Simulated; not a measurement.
# GaN (Fm-3m): from the cell to its phonons

Wanted: phonon frequencies of GaN (Fm-3m) and what follows from them.

Main program and level: unnamed code; DFT LDA, scalar-relativistic, plane waves, norm-conserving pseudopotentials.

**1. Starting point**

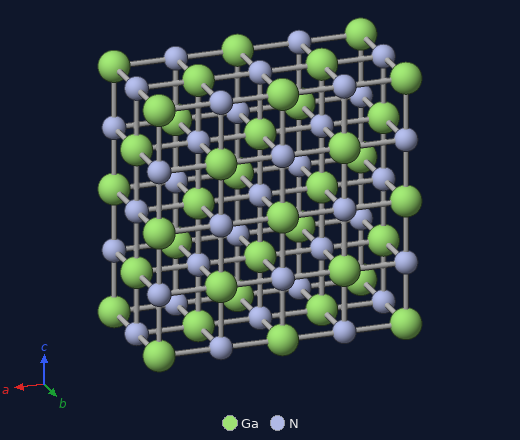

The starting structure, seen from a free direction (gallium green, nitrogen light blue). 2×1×2 cells are drawn. This picture shows the conventional cell, with its axes. Some periodic images of atoms are drawn too.

As a file:

```cif
data_structure
_symmetry_space_group_name_H-M 'Fm-3m'
_symmetry_Int_Tables_number 225
_cell_length_a 4.2705
_cell_length_b 4.2705
_cell_length_c 4.2705
_cell_angle_alpha 90.000
_cell_angle_beta 90.000
_cell_angle_gamma 90.000
_cell_volume 77.88
loop_
_atom_site_label
_atom_site_type_symbol
_atom_site_symmetry_multiplicity
_atom_site_Wyckoff_symbol
_atom_site_fract_x
_atom_site_fract_y
_atom_site_fract_z
_atom_site_occupancy
Ga1 Ga 4 a 0.00000 0.00000 0.00000 1
N1 N 4 b 0.50000 0.00000 0.00000 1
```

**2. Rough relaxation**

A rough relaxation comes first, because large forces or stress need no tight tolerances yet.

The input, input.yaml:

```yaml
crystal:
  lattice:
    - [0.0, 2.135235, 2.135235]
    - [2.135235, 0.0, 2.135235]
    - [2.135235, 2.135235, 0.0]
  atoms:
    - { symbol: Ga, position: [0.0, 0.0, 0.0] }
    - { symbol: "N", position: [0.5, 0.5, 0.5] }
kpoints:
  mp_grid: { grid: [8, 8, 8] }
hamiltonian:
  xc: lda
  pseudopotentials: { kind: nc }
scf:
  occupations: { method: gaussian, width: 0.1 }
output:
  forces: true
  stress: true
  eigenvalues: true
relax:
  adjacent_minimum: "off"
  f_tol: 0.05
  max_steps: 80
  cell: { stress_tol: 0.5 }
```

Command:

```
dft run input.yaml --threads 4 --pin off --max-ram 10240MiB --backend cpu --events-out ev --progress --plain --runs-dir out
```

Numbers of over 12 decimals in the logs are rounded to 6 here.

Log:

```text
The last accepted step is kept in <dir> (removed where the run ends without a failure and the disk answers)
Engine: dft, aarch64-unknown-linux-gnu
Pseudopotentials: kind: nc
Pseudopotential: Ga, nc, valence charge 13, recommended cutoff 1088.45545 eV (normal), Ga.nc.paw (PseudoDojo's, or run here from an input of PseudoDojo's: the run reads no file of this project's for it)
[...]
--- Relaxed structure (4 steps of the walk, 4 accepted, 1 SCFs on fresh bases) ---
  F+E_penalty+E_count = -2360.37876069 eV   max|allowed force component| = 1.147e-29 eV/Å   (the final SCF, on the basis selected at the relaxed cell)
  cell:  # Å, volume = 18.2473 Å³
    - [0, 2.089567, 2.089567]
    - [2.089567, 0, 2.089567]
    - [2.089567, 2.089567, 0]
  atoms:
    - { symbol: Ga, position: [0, 0, 0] }
    - { symbol: N, position: [0.5, 0.5, 0.5] }
[key lines of the parts left out:]
SCF converged after 3 iterations
Free energy (F): -2360.378761 eV
Fermi energy:    14.951158 eV
P = ⅓ Tr σ = -0.0040 GPa (-0.040 kbar)
```

The job ended after 2.4 s (4 threads of Arm Neoverse V1, shared host; peak memory 0.31 GiB; 8.6 s of CPU time).

Relaxation path:

| step | energy less that of the first step (eV) | largest force component (eV/Å) | pressure (GPa) | volume (Å³) |
| --- | --- | --- | --- | --- |
| 1 | 0.0000 | 0.0000 | -13.86 | 19.47 |
| 2 | -0.0494 | 0.0000 | -5.34 | 18.66 |
| 3 | -0.0564 | 0.0000 | 0.77 | 18.19 |
| 4 | -0.0565 | 0.0000 | 0.00 | 18.25 |
| 5* | -0.0564 | 0.0000 | 0.00 | 18.25 |

Relaxation steps marked * repeat the geometry before them on a plane-wave basis chosen anew for their cell, so energy and pressure can jump there.

Forces are held to the 48 operations that the run works with; a distortion that breaks them can't arise in this run.

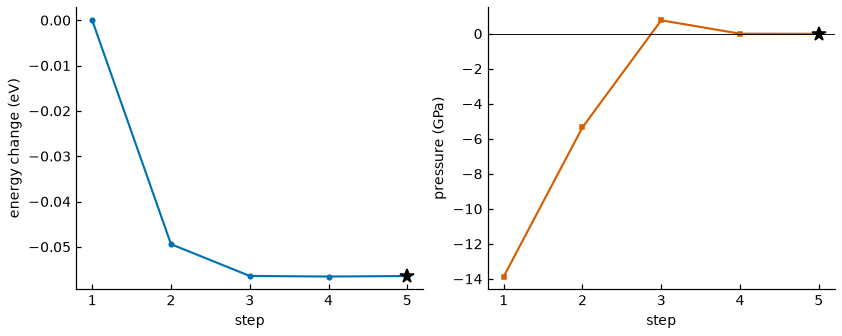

Energy and pressure along the relaxation. Stars mark steps on a basis chosen anew.

| conventional cell, symmetrised | before | after | change |
| --- | --- | --- | --- |
| a (Å) | 4.270 | 4.179 | -2.1 % |
| b (Å) | 4.270 | 4.179 | -2.1 % |
| c (Å) | 4.270 | 4.179 | -2.1 % |
| volume (Å³/atom) | 9.74 | 9.12 | -6.3 % |

The relaxed structure:

```xyz
2
Lattice="0.0000 2.0896 2.0896 2.0896 0.0000 2.0896 2.0896 2.0896 0.0000" Properties=species:S:1:pos:R:3 pbc="T T T"
Ga    0.0000    0.0000    0.0000
N     2.0896    2.0896    2.0896
```

Numbers from this step:

| Property | Result |
| --- | --- |
| pressure | -0.003978 GPa |
| volume per atom | 9.124 Å³ |
| gap on the k-mesh | 0.6384 eV |
| direct gap on mesh | 3.249 eV |

In this step the volume went from 9.74 to 9.12 Å³/atom.

**3. Relaxation**

Harmonic phonons are second derivatives at a point where the forces vanish, and they are wanted at zero stress, so atoms and cell are relaxed first.

The input, input.yaml:

```yaml
crystal:
  lattice:
    - [0.0, 2.0895666501, 2.0895666501]
    - [2.0895666501, 0.0, 2.0895666501]
    - [2.0895666501, 2.0895666501, 0.0]
  atoms:
    - { symbol: Ga, position: [0.0, 0.0, 0.0] }
    - { symbol: "N", position: [0.5, 0.5, 0.5] }
kpoints:
  mp_grid: { grid: [10, 10, 10] }
hamiltonian:
  xc: lda
  pseudopotentials: { kind: nc }
scf:
  occupations: { method: gaussian, width: 0.02 }
output:
  forces: true
  stress: true
  eigenvalues: true
  write_density: true
  write_potential: true
  elf: true
  volumetric_format: npy
relax:
  adjacent_minimum: "off"
  f_tol: 0.005
  max_steps: 80
  cell: { stress_tol: 0.05 }
```

Log:

```text
[...]
Crystal: 2 atoms, lattice volume = 18.247 Å³
Basis set: ecut = 1142.878222 eV, 1639 PW (Γ)
Bands: 13, of which v1, the nominal top of the filled ones, is band 9 counted from 1 (8 counted from 0)
Symmetry: 48 space group operations
[...]
k-points: 47 of 1000
[...]
SCF iter   1: F=—  HF=-2360.819064 eV  |F-HF|=—  |Δ(HF+E_count)|=         —  Δρ=9.24e-2  dr2=1.51e0  ethr=3.10e-3  ⟨swp⟩=5.0  Hψ=3488  notcnv=0
[...]
SCF iter   7: F=-2360.380170 eV  HF=-2360.380170 eV  |F-HF|=6.17e-9  |Δ(HF+E_count)|=   1.13e-7  Δρ=1.09e-5  dr2=8.82e-9  ethr=5.56e-10  ⟨swp⟩=8.0  Hψ=3537  notcnv=0
SCF 1 converged in 7 iterations: F = -2360.380170 eV  dr2 = 8.82e-9
relax step   1: F+E_penalty+E_count = -2360.38016999 eV  Δ(F+E_penalty+E_count) = +0.000e0 eV  max|allowed force component| = 8.362e-29 eV/Å  Δτ_max = 0.0000 Å  P = +0.027 GPa  Ω = 18.247 Å³  (7 SCF iters, dr2 threshold 1.00e-7 eV, accepted)
[...]
SCF iter   4: F=-2360.380170 eV  HF=-2360.380170 eV  |F-HF|=2.73e-12  |Δ(HF+E_count)|=  3.73e-11  Δρ=5.14e-7  dr2=1.45e-11  ethr=1.00e-12  ⟨swp⟩=4.6  Hψ=2927  notcnv=0
SCF 2 converged in 4 iterations: F = -2360.380170 eV  dr2 = 1.45e-11
relax step   2: F+E_penalty+E_count = -2360.38016999 eV  Δ(F+E_penalty+E_count) = -3.406e-9 eV  max|allowed force component| = 4.234e-29 eV/Å  Δτ_max = 0.0000 Å  P = +0.027 GPa  Ω = 18.247 Å³  stress off target by 2.67e-2 GPa  SCF on the basis re-selected at this cell (its energy is not comparable with the rows above)  (4 SCF iters)
basis re-selected at this cell: Δ(F+E_penalty+E_count) = -3.406e-9 eV, ΔP = -0.001 GPa vs the last step (what re-selecting the basis moved, of the pressure what is left beyond the Pulay correction that the steps carried, after the strain that the cell walked since its last selection, with what the two solves' SCF thresholds leave and, on support functions, any second-order correction that the steps lacked; it is no m [...]
SCF converged after 4 iterations
Free energy (F): -2360.380170 eV
[...]
Internal energy: -2360.380170 eV  (E = F + TS)
E sigma→0 (E₀):  -2360.380170 eV
Fermi energy:    14.931063 eV
[...]
--- Stress (GPa, compression-positive) ---
        0.026657      -0.000000       0.000000
        0.000000       0.026657       0.000000
        0.000000       0.000000       0.026657
  P = ⅓ Tr σ = 0.0267 GPa (0.267 kbar)
--- Band table (eV; the first three rows and the last of 47) ---
  k-point 0: bands = [... 5 lower, 0.5111, 14.0771, 14.0771, 14.0771, 17.3270, 29.4496, 29.4496, 29.4496]
  k-point 1: bands = [... 5 lower, 0.4968, 12.9440, 14.1024, 14.1024, 18.2165, 27.0195, 28.6711, 28.6711]
  k-point 2: bands = [... 5 lower, 0.5084, 10.8817, 14.1784, 14.1784, 19.4357, 24.9677, 26.8868, 26.8868]
  k-point 46: bands = [... 5 lower, 3.5782, 8.4518, 9.7037, 9.9309, 19.2684, 24.4267, 25.3189, 25.6619]
--- Relaxed structure (1 steps of the walk, 1 accepted, 1 SCFs on fresh bases) ---
[...]
cell:  # Å, volume = 18.2473 Å³
    - [0.0, 2.0895666501, 2.0895666501]
    - [2.0895666501, 0.0, 2.0895666501]
    - [2.0895666501, 2.0895666501, 0.0]
  atoms:
    - { symbol: Ga, position: [0.0, 0.0, 0.0] }
    - { symbol: N, position: [0.500000, 0.500000, 0.500000] }
```

Run time: 1.8 s. Hardware: 4 threads; peak memory 0.33 GiB.

Little changed from the start: no atom moved by 0.005 Å and no cell edge by 0.1 %.

Numbers from this step:

- pressure: 0.02666 GPa
- gap on the k-mesh: 0.6485 eV
- direct gap on mesh: 3.250 eV

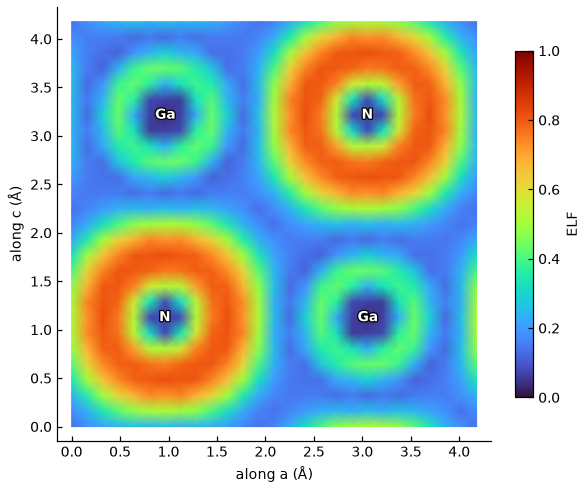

ELF in the ac plane of the conventional cell at fractional y = 0.000, with atoms of Ga and N within 0.2 Å of it. It is the smooth field of the valence electrons, not physical close to the nuclei. The map starts off the cell's origin, so that atoms lie inside it.

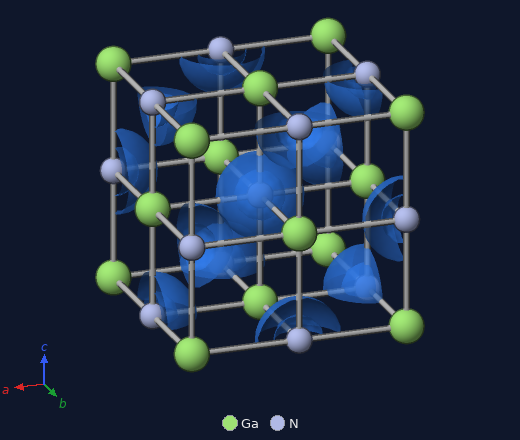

Surface of ELF = 0.74.

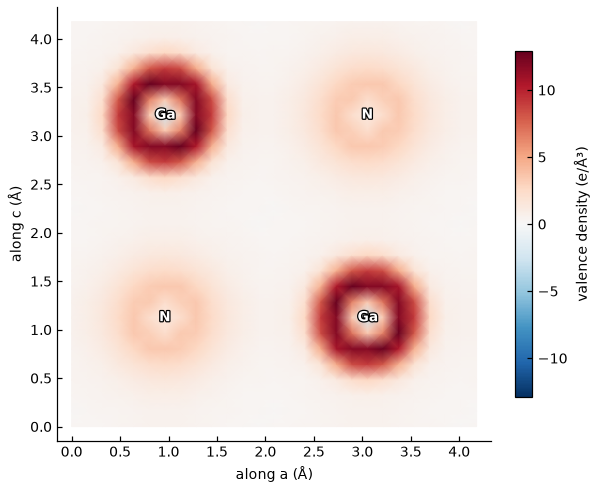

Valence density in the ac plane of the conventional cell at fractional y = 0.000, with atoms of Ga and N within 0.2 Å of it. It is the smooth field of the valence electrons, not physical close to the nuclei. The map starts off the cell's origin, so that atoms lie inside it.

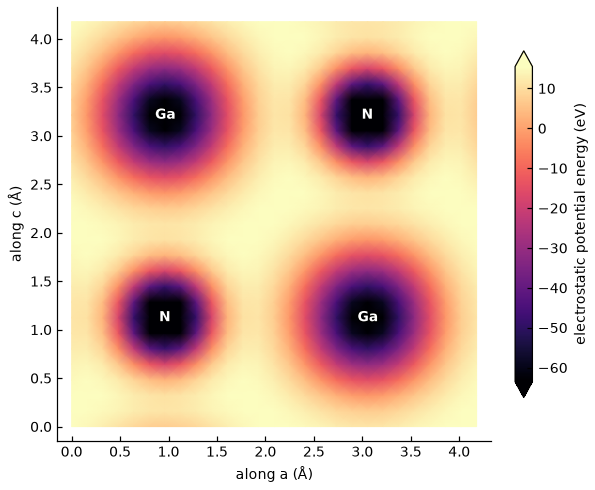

Electrostatic potential energy in the ac plane of the conventional cell at fractional y = 0.000, with atoms of Ga and N within 0.2 Å of it. With pseudopotentials it is smooth inside the atoms' cores, unlike the true potential. The map starts off the cell's origin, so that atoms lie inside it.

In this step the volume went from 9.12 to 9.12 Å³/atom.

**4. Relaxing to small forces for the phonons**

Phonons need a cell at rest on their own settings, so the relaxation is repeated with tight tolerances on forces and stress, using the mesh and the filling of the phonon run that follows.

input.yaml, the sections that differ from step 3:

```yaml
kpoints:
  mp_grid: { grid: [12, 12, 12] }
scf:
  occupations: { method: fixed }
output:
  forces: true
  stress: true
  eigenvalues: true
relax:
  adjacent_minimum: "off"
  f_tol: 0.001
  max_steps: 60
  cell: { stress_tol: 0.01 }
# crystal, hamiltonian: as in step 3
```

Log:

```text
[...]
Crystal: 2 atoms, lattice volume = 18.247 Å³
Basis set: ecut = 1142.878222 eV, 1639 PW (Γ)
Bands: 13, of which v1, the nominal top of the filled ones, is band 9 counted from 1 (8 counted from 0)
Symmetry: 48 space group operations
[...]
k-points: 72 of 1728
[...]
k-point 71: bands = [... 5 lower, 3.5529, 9.0531, 9.0531, 9.8255, 19.8583, 24.6944, 25.0836, 25.0836]
--- Relaxed structure (3 steps of the walk, 3 accepted, 1 SCFs on fresh bases) ---
[...]
cell:  # Å, volume = 18.2497 Å³
    - [0, 2.089659, 2.089659]
    - [2.089659, 0, 2.089659]
    - [2.089659, 2.089659, 0]
  atoms:
    - { symbol: Ga, position: [0, 0, 0] }
    - { symbol: N, position: [0.5, 0.5, 0.5] }
[key lines of the parts left out:]
SCF converged after 5 iterations
Free energy (F): -2360.380376 eV
Fermi energy:    14.635406 eV
P = ⅓ Tr σ = 0.0004 GPa (0.004 kbar)
```

Run time: 4 s. Hardware: 4 threads; peak memory 0.36 GiB.

Little changed from the start: no atom moved by 0.005 Å and no cell edge by 0.1 %.

This step gave:

```yaml
pressure: 4.16e-4 GPa
gap_on_the_k_mesh: 0.6160 eV
volume_per_atom: 9.125 Å³
direct_gap_on_mesh: 3.248 eV
```

The forces vanish by symmetry and the pressure is 0.000 GPa, within the tolerances set. The cell now holds 9.12 Å³/atom.

**5. Zone-centre response**

The zone centre comes first: it holds the modes that light can see, as far as symmetry allows. The response to a homogeneous field gives the Born charges and the dielectric tensor, and its change with displacement the Raman tensors.

input.yaml, the sections that differ from step 4:

```yaml
crystal:
  lattice:
    - [0.0, 2.0896594953, 2.0896594953]
    - [2.0896594953, 0.0, 2.0896594953]
    - [2.0896594953, 2.0896594953, 0.0]
  atoms:
    - { symbol: Ga, position: [0.0, 0.0, 0.0] }
    - { symbol: "N", position: [0.5, 0.5, 0.5] }
output:
  eigenvalues: true
phonons:
  method: dfpt
  dielectric: true
  rigid_motions: translations
  raman: true
# kpoints, hamiltonian, scf: as in step 4
# relax: removed
```

Log:

```text
[...]
Crystal: 2 atoms, lattice volume = 18.250 Å³
Basis set: ecut = 1142.878222 eV, 1639 PW (Γ), exchange–correlation on 72×72×72 points (8 copies of the dense FFT grid, shifted against one another)
Bands: 13, of which v1, the nominal top of the filled ones, is band 9 counted from 1 (8 counted from 0)
Symmetry: 48 space group operations
k-points: 163 of 1728 (irreducible under 8 space group operations, time reversal used)
[...]
SCF iter   1: F=—  HF=-2360.818990 eV  |F-HF|=—  |Δ(HF+E_count)|=         —  Δρ=9.24e-2  dr2=1.51e0  ethr=3.10e-3  ⟨swp⟩=4.7  Hψ=10261  notcnv=0  defer=287
[...]
SCF iter   8: F=-2360.380376 eV  HF=-2360.380376 eV  |F-HF|=3.55e-11  |Δ(HF+E_count)|=   2.25e-9  Δρ=9.11e-7  dr2=5.43e-11  ethr=1.00e-12  ⟨swp⟩=6.3  Hψ=14292  notcnv=0
SCF 1 converged in 8 iterations: F = -2360.380376 eV  dr2 = 5.43e-11
NSCF: frozen V_eff on 163 k-points
[...]
DFPT response loops at Γ: preconditioner auto → none (the input reference at scf.mixing.eps_inf says where Resta's filter doesn't serve); β = 0.50; Broyden in place of MSR1
── the response to a field inside a basis, on 14×14×14 k-points: an SCF that follows is theirs, and a resumed run solves both again ──
Bands: 10, of which v1, the nominal top of the filled ones, is band 9 counted from 1 (8 counted from 0)
k-points: 280
[...]
Eigensolver: Dense (280 Hₖ)
SCF iter   1: F=—  HF=-2360.376374 eV  |F-HF|=—  |Δ(HF+E_count)|=         —  Δρ=1.21e-4  dr2=3.23e-7  ethr=1.00e-1
[...]
SCF iter   5: F=-2360.376375 eV  HF=-2360.376375 eV  |F-HF|=9.09e-13  |Δ(HF+E_count)|=  3.46e-10  Δρ=2.12e-7  dr2=1.55e-12  ethr=8.65e-12
SCF 1 converged in 5 iterations: F = -2360.376375 eV  dr2 = 1.55e-12
[...]
SCF converged after 8 iterations
Free energy (F): -2360.380376 eV
[...]
Internal energy: -2360.380376 eV  (E = F + TS)
E sigma→0 (E₀):  -2360.380376 eV
Fermi energy:    14.635407 eV
[...]
--- Band table (eV; the first three rows and the last of 163) ---
  k-point 0: bands = [... 5 lower, 0.5087, 14.0743, 14.0743, 14.0743, 17.3227, 29.4463, 29.4463, 29.4463]
  k-point 1: bands = [... 5 lower, 0.4979, 13.2371, 14.0919, 14.0919, 17.9925, 27.4512, 28.9110, 28.9110]
  k-point 2: bands = [... 5 lower, 0.4936, 11.5981, 14.1448, 14.1448, 19.0773, 25.5261, 27.4944, 27.4944]
  k-point 162: bands = [... 5 lower, 3.5529, 9.0531, 9.0531, 9.8254, 19.8583, 24.6944, 25.0836, 25.0836]
--- Phonons (Γ-DFPT): 2 representative perturbations + reference, on 163 of 1728 k-points (Σ response iterations 6) ---
  k mesh reduced under 8 symmetry operations, with k and −k counted as one. Each operation leaves every solved perturbation unchanged. A smaller set is not considered because the run solves the response to a homogeneous field
  ASR residual: 7.875e-4 → 0.000e0 eV/Å²; symmetrization residual: 4.006e-6 eV/Å²
  ASR residual per site (eV/Å²): 7.88e-4 7.49e-4
  Γ frequencies (cm⁻¹): 0.00 0.00 0.00 249.44 249.44 249.44
  ε∞ (high-frequency dielectric tensor):
        8.011681     0.000000    -0.000000
        0.000000     8.011681    -0.000000
       -0.000000    -0.000000     8.011681
  ε⁰ (static dielectric tensor: ions relaxed, cell fixed):
       55.973805    -0.000000    -0.000000
       -0.000000    55.973805     0.000000
       -0.000000     0.000000    55.973805
  ε⁰ − ε∞ (ionic part):
       47.962125    -0.000000    -0.000000
       -0.000000    47.962125     0.000000
       -0.000000     0.000000    47.962125
  softest optical mode at Γ: 249.44 cm⁻¹; the repairs (sum rule, projections) moved no ω² at Γ by more than (3.87 cm⁻¹)²
  Born effective charges Z* (e; rows j = field, columns β = displacement):
    site 0:
         3.59295   -0.00000   -0.00000
         0.00000    3.59295    0.00000
         0.00000   -0.00000    3.59295
    site 1:
        -3.59295    0.00000    0.00000
        -0.00000   -3.59295   -0.00000
        -0.00000    0.00000   -3.59295
  Z* charge neutrality: 5.978e-4 e pre-enforcement
  solved inside a basis spanned on kpoints, on 14×14×14 k-points transformed towards the longest dipole: ε∞ is read to err by 2.1e-2, Z* by 1.4e-2 e (field_mesh: kpoints solves on kpoints); Z* is corrected for what the basis lacks
  Raman tensors (in the event stream and the table raman_tensors.tsv): an entry may err by 5.6e-4 Å², one of the second-order susceptibility by 7.6e-20 pm/V (basis, points and sum rule); their sum over the sites missed zero by 1.306e-21 Å² ahead of its enforcement
  optical modes at Γ without the LO–TO term, one row a degenerate level:
      ω (cm⁻¹)  modes    IR ((D/Å)²/amu)  static Raman (Å⁴/amu)  depolarisation
        249.44      3            76.6032                 0.0000               —
  optical modes at Γ + LO–TO along q̂ = [1.0000, 0.0000, 0.0000]:
      ω (cm⁻¹)  modes    IR ((D/Å)²/amu)  static Raman (Å⁴/amu)  depolarisation
        249.44      2            51.0688                 0.0000               —
        659.32      1            25.5344                 0.0000               —
  optical modes at Γ + LO–TO along q̂ = [0.0000, 1.0000, 0.0000]:
      ω (cm⁻¹)  modes    IR ((D/Å)²/amu)  static Raman (Å⁴/amu)  depolarisation
        249.44      2            51.0688                 0.0000               —
        659.32      1            25.5344                 0.0000               —
  optical modes at Γ + LO–TO along q̂ = [0.0000, 0.0000, 1.0000]:
      ω (cm⁻¹)  modes    IR ((D/Å)²/amu)  static Raman (Å⁴/amu)  depolarisation
        249.44      2            51.0688                 0.0000               —
        659.32      1            25.5344                 0.0000               —
```

It took 2.3 min on 4 threads; peak memory 1.6 GiB.

This step gave:

```
sum-rule residual before enforcement                    : 7.88e-4 eV/Å²
miss of the charge sum rule                             : 5.98e-4 e
estimated error of the dielectric tensor                : 0.02114
estimated error of the Born charges                     : 0.01401 e
point group                                             : m-3m
highest optical mode at the zone centre (no LO-TO term) : 249.4 cm⁻¹
lowest optical zone-centre mode                         : 249.4 cm⁻¹
mean high-frequency dielectric constant                 : 8.012
largest Born charge (third of the trace)                : 3.593 e
mean static dielectric constant                         : 55.97
top of the zone-centre spectrum with the field          : 659.3 cm⁻¹
```

Without the LO-TO term. Patterns of degenerate modes are one choice out of their space. The modes at Γ (shares of kinetic energy by element, %):

```
mode  frequency (cm⁻¹)  symmetry  Ga %  N %
   1               0.0  acoustic    83   17
   2               0.0  acoustic    83   17
   3               0.0  acoustic    83   17
   4             249.4       T1u    17   83
   5             249.4       T1u    17   83
   6             249.4       T1u    17   83
```

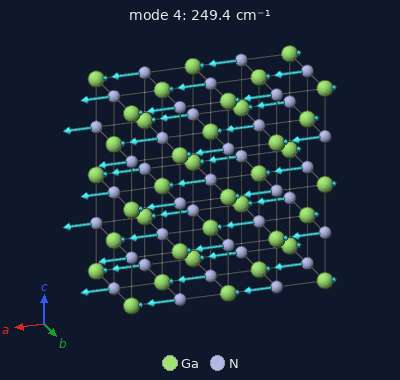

Displacement patterns of mode 4 at Γ; arrows are exaggerated. 2×1×2 conventional cells are drawn. Some periodic images of atoms are drawn too.

Optical modes at the zone centre, without and with the macroscopic field of the longitudinal modes; each column is sorted by frequency, so a row need not hold one and the same mode. Modes with and without the field, by row:

```csv
rank among optical modes,no field (cm⁻¹),"q along (1, 0, 0) (cm⁻¹)"
1,249.4,249.4
2,249.4,249.4
3,249.4,659.3
```

Born charge (rows field, columns displacement) (e), principal values of the symmetric part by kind of site:

```csv
atom,atoms with these values,low,middle,high,mean
Ga1,1,3.59,3.59,3.59,3.59
N2,1,-3.59,-3.59,-3.59,-3.59
```

In full for N2:

```
-3.59  0.00  0.00
 0.00 -3.59  0.00
 0.00  0.00 -3.59
```

High-frequency dielectric tensor:

```
8.01 0.00 0.00
0.00 8.01 0.00
0.00 0.00 8.01
```

Static dielectric tensor (ions relaxed, fixed cell):

```
55.97  0.00  0.00
 0.00 55.97  0.00
 0.00  0.00 55.97
```

Transverse modes. Infrared lines, with heights relative to the strongest:

```csv
position (cm⁻¹),label,relative intensity
249,T1u,100
```

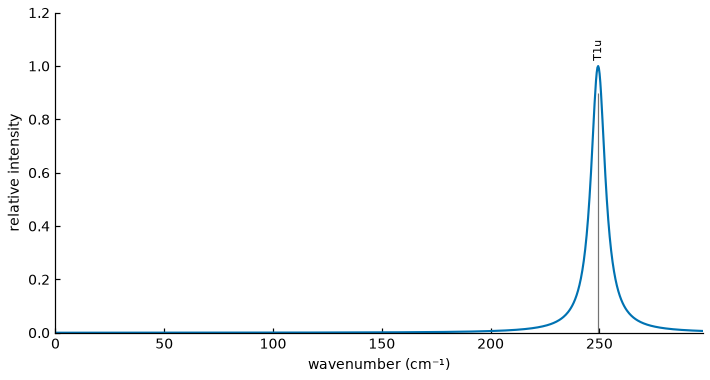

The infrared spectrum, broadened with Lorentzians of width 8 cm⁻¹; bars mark the lines.

Before it was imposed, the acoustic sum rule was missed by 7.9e-4 eV/Å² and the charge sum rule by 6.0e-4 e. Small misses are needed for a sound result but don't prove that mesh and cutoff are converged. The lowest optical mode is real, 249 cm⁻¹.

(Continued in part 2 of 2.)

[Logs are printed without paths, hosts, clocks, repeated set-up lines and the standing remarks that a program may print on its own settings, such as how far it seeks lower states.]

[Hosts, paths, dates, database ids (printed as entryN), source tags and the programs' standing remarks are cut or masked in the printed files.]
